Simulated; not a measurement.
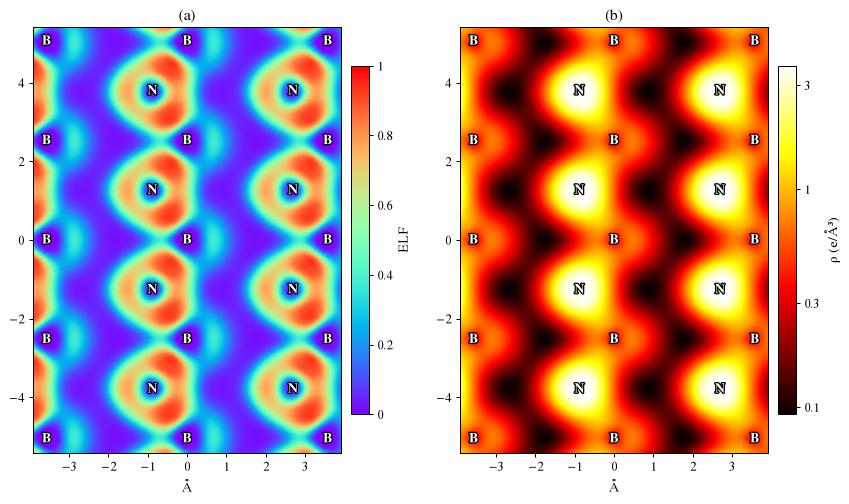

Figure 1: BN. (a) electron localisation function; (b) valence electron density on the (110) plane of the conventional cell.

Space group F-43m; a structure from a database of computed crystals, not necessarily the ambient phase; changed on purpose from its base cell (mode 4 frozen in at +0.000 Å, equal normal strain along x, y and z -0.0083); computed pressure about 10 GPa in this cell; PAW files of the earlier set (soft_1).

All numbers below come from DFT PBEsol, scalar-relativistic, plane waves, PAW.

Input

```
crystal:
  lattice:
    - [0.0, 1.7876408953, 1.7876408953]
    - [1.7876408953, 0.0, 1.7876408953]
    - [1.7876408953, 1.7876408953, 0.0]
  atoms:
    - { symbol: B, position: [0.0, 0.0, 0.0] }
    - { symbol: "N", position: [0.75, 0.75, 0.75] }
basis:
  ecutwfc: 520.0
kpoints:
  mp_grid: { grid: [12, 12, 12] }
hamiltonian:
  xc: pbesol
  pseudopotentials: { kind: paw, paw: { folder: soft_1 } }
scf:
  occupations: { method: gaussian, width: 0.05 }
output:
  forces: true
  stress: true
  eigenvalues: true
  write_density: true
  write_potential: true
  elf: true
  volumetric_format: npy
```

Launched as:

```sh
dft run input.yaml --threads 1 --pin off --max-ram 2048MiB --backend cpu --events-out ev --progress --plain --runs-dir out
```

Below, planes, directions and counts refer to the conventional cell (a = 3.58 Å, b = 3.58 Å, c = 3.58 Å, α = 90.00°, β = 90.00°, γ = 90.00°).

Question: Describe what can be read from this map.

Answer:
- Atoms in the plane: B and N.
- B–N (1.55 Å): the density is about 1.5 e/Å³ at the midpoint; the ELF peaks at about 0.95 between the atoms: a polar covalent bond.
- Between the atoms the lowest density in this plane is 0.09 e/Å³.

The PBEsol single point behind this (2 atoms in its input) took 3.1 s of wall time on one thread of Arm Neoverse N1, with a peak memory of 0.25 GiB. The host was shared with other jobs. The program was a development build.
